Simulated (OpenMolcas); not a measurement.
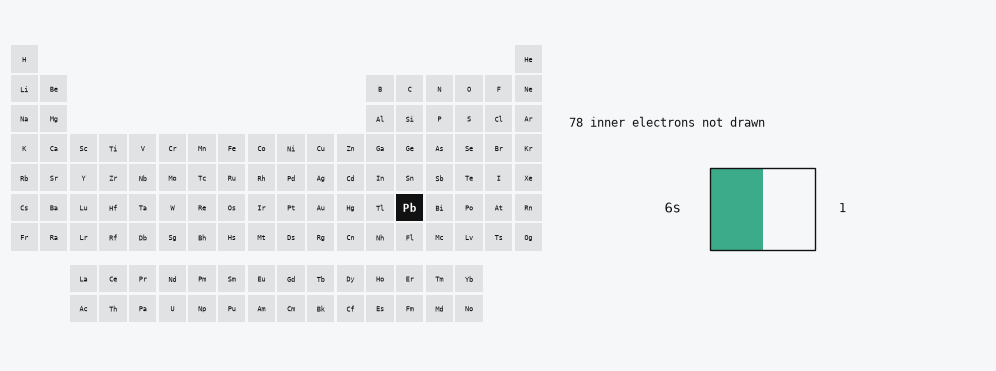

*Left, the place of lead in the periodic table; right, the outer shells of the leading configuration of the lowest level: a box for each of the 2l + 1 orbitals, shaded by the share of the shell that is filled, with the electron count at the right.*

Multiconfigurational calculation, with input and output: Pb³⁺

Pb³⁺. Computed at this level: state-averaged SS-CASPT2, IPEA shift 0.25, imaginary shift 0.1 hartree, closed shells 5d correlated, active space 1 electron in the shells 6s 6p, basis ANO-RCC-VTZP, X2C scalar Hamiltonian, spin-orbit coupling by RASSI with atomic mean-field integrals (OpenMolcas).

### The input
```
&GATEWAY
Coord
1

Pb 0.0 0.0 0.0
Basis=ANO-RCC-VTZP
Group=XYZ
NoMove
AngMom=0.0 0.0 0.0
AMFI
RX2C
&SEWARD
&RASSCF
FileOrb=start.orb
Symmetry=1
Spin=2
nActEl=1 0 0
Inactive=20 19
Ras2=1 3
CIRoot=1 1 1
SDav=1
CIMx=300
Iter=120 100
PrWF=0.3
OrbListing=Nothing
MaxOrb=0
Atom
>>> COPY $Project.JobIph JOB001
&RASSCF
FileOrb=start.orb
Symmetry=2
Spin=2
nActEl=1 0 0
Inactive=20 19
Ras2=1 3
CIRoot=3 3 1
SDav=3
CIMx=300
Iter=120 100
PrWF=0.3
OrbListing=Nothing
MaxOrb=0
Atom
>>> COPY $Project.JobIph JOB002
&RASSI
NrOfJobIphs=2 1 3
1
1 2 3
IphNames
JOB001
JOB002
EJob
SpinOrbit
DIPRint=1.0
SOCoupling=1000.0
Subsets=2
MEES
Property=10
'ANGMOM' 1 'ANGMOM' 2 'ANGMOM' 3 'MLTPL  1' 1 'MLTPL  1' 2 'MLTPL  1' 3
'AMFI' 1 'AMFI' 2 'AMFI' 3 'MLTPL  2' 6
SOProperty=3
'ANGMOM' 1 'ANGMOM' 2 'ANGMOM' 3
>>> COPY JOB001 $Project.JobIph
&CASPT2
Multistate=1 1
Frozen=15 19
IPEA=0.25
Imaginary=0.1
MaxIter=60
WThr=0.0 0.3 0.05
PrWF=0.5
NoMix
>>> COPY JOB002 $Project.JobIph
&CASPT2
Multistate=3 1 2 3
Frozen=15 19
IPEA=0.25
Imaginary=0.1
MaxIter=60
WThr=0.0 0.3 0.05
PrWF=0.5
NoMix
```

The file start.orb holds starting orbitals from an earlier step. A driver script formed the levels outside the program, from RASSI's spin-orbit matrix and the CASPT2 energies (for multi-state variants, the effective Hamiltonian), averaged over the components of each term or state. The log and the time are those of the CASPT2 step.

Hardware: 1 CPU thread, shared host.

Run as:
```bash
OMP_NUM_THREADS=1 MOLCAS_MEM=1689 MOLCAS_PROJECT=a pymolcas a.inp > a.log  # once for each step of the input, in one work folder
```

### Output (extracts)
```
--- CASPT2 ---
Orbital specifications:
      -----------------------

      Symmetry species                           1   2
                                                ag  au
      Frozen orbitals                           15  19
      Inactive orbitals                          5   0
      Active orbitals                            1   3
      Secondary orbitals                        30  20
      Deleted orbitals                           0   0
      Number of basis functions                 51  42
Type of calculation                        SS-CASPT2
      Fock operator                              state-specific
      IPEA shift                                 0.25
      Real shift                                 0.00
      Imaginary shift                            0.10
      The input orbitals will be transformed to quasi-canonical
Reference energy:      -20882.4185962296
      E2 (Non-variational):      -0.3497535670
      Shift correction:          -0.0001256197
      E2 (Variational):          -0.3498791867
      Total energy:          -20882.7684754163
      Residual norm:              0.0000003837
      Reference weight:           0.94171
      Contributions to the CASPT2 correlation energy
      Active & Virtual Only:         -0.0000000000
      One Inactive Excited:          -0.0590750659
      Two Inactive Excited:          -0.2906785011
::    CASPT2 Root  1     Total energy: -20882.76847542
--- CASPT2 ---
Orbital specifications:
      -----------------------

      Symmetry species                           1   2
                                                ag  au
      Frozen orbitals                           15  19
      Inactive orbitals                          5   0
      Active orbitals                            1   3
      Secondary orbitals                        30  20
      Deleted orbitals                           0   0
      Number of basis functions                 51  42
Type of calculation                        MS-CASPT2
      Fock operator                              state-specific
      IPEA shift                                 0.25
      Real shift                                 0.00
      Imaginary shift                            0.10
      The input orbitals will be transformed to quasi-canonical
Reference energy:      -20882.0143813638
      E2 (Non-variational):      -0.3325706642
      Shift correction:          -0.0001318372
      E2 (Variational):          -0.3327025013
      Total energy:          -20882.3470838651
      Residual norm:              0.0000001181
      Reference weight:           0.94388
      Contributions to the CASPT2 correlation energy
      Active & Virtual Only:         -0.0000000000
      One Inactive Excited:          -0.0417817373
      Two Inactive Excited:          -0.2907889268
Reference energy:      -20882.0143813638
      E2 (Non-variational):      -0.3325706642
      Shift correction:          -0.0001318372
      E2 (Variational):          -0.3327025013
      Total energy:          -20882.3470838651
      Residual norm:              0.0000001181
      Reference weight:           0.94388
      Contributions to the CASPT2 correlation energy
      Active & Virtual Only:         -0.0000000000
      One Inactive Excited:          -0.0417817373
      Two Inactive Excited:          -0.2907889268
::    CASPT2 Root  1     Total energy: -20882.34708387
::    CASPT2 Root  2     Total energy: -20882.34708387
::    CASPT2 Root  3     Total energy: -20882.34708387
::    MS-CASPT2 Root  1     Total energy: -20882.34708387
::    MS-CASPT2 Root  2     Total energy: -20882.34708387
::    MS-CASPT2 Root  3     Total energy: -20882.34708387
```

### Spin-orbit levels, grouped by J and assigned

| Configuration | Level | E (cm⁻¹) | LS purity (%) | Landé g |
| --- | --- | --- | --- | --- |
| 6s | ²S₁/₂ | 0 | 100 | 2.002 |
| 6p | ²P°₁/₂ | 81,280 | 100 | 0.666 |
| 6p | ²P°₃/₂ | 98,090 | 100 | 1.334 |

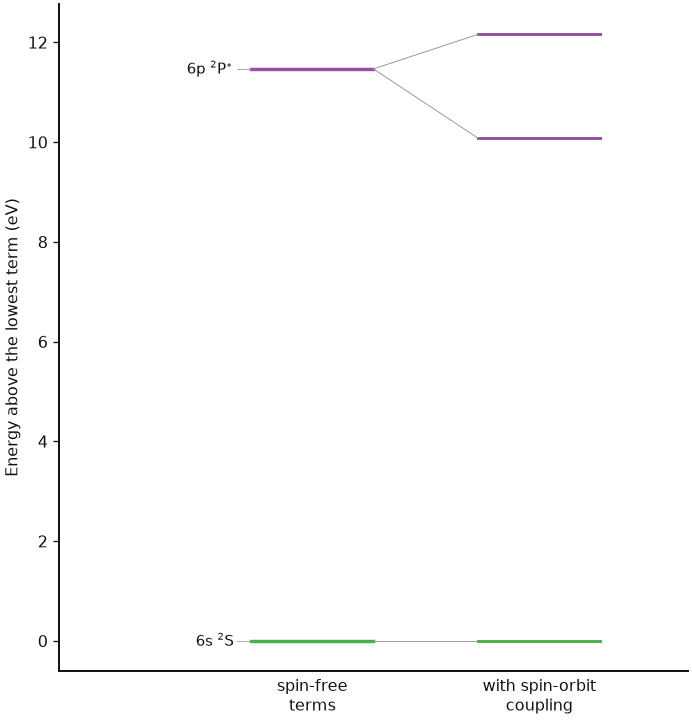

*Terms of Pb IV (Pb³⁺) without and with spin-orbit coupling; the J values are left off.*

6s ²S (at 0) gives the one level J = 1/2; 6p ²P° (at 11.5 eV) splits over 2.08 eV into J = 1/2, 3/2 from the bottom up (normal). The ground level lies 0 below the lowest term.

### Results in brief

- outcome: converged
- lowest level: 6s ²S₁/₂
- first excited level: 6p ²P°₁/₂, 81,279 cm⁻¹
- energy of the lowest spin-free term: −20882.76848 hartree
- energy of the lowest spin-orbit level: −20882.76848 hartree
- CASPT2 correlation energy: −0.3499 hartree
- largest spread among components of a term: 0.0 cm⁻¹
- lowest reference weight: 0.942
- wall time: 2.2 s

### Remarks

The run is of multi-state type; this report uses its single-state energies. To bear in mind: spin-orbit splittings of 6p ions too small.
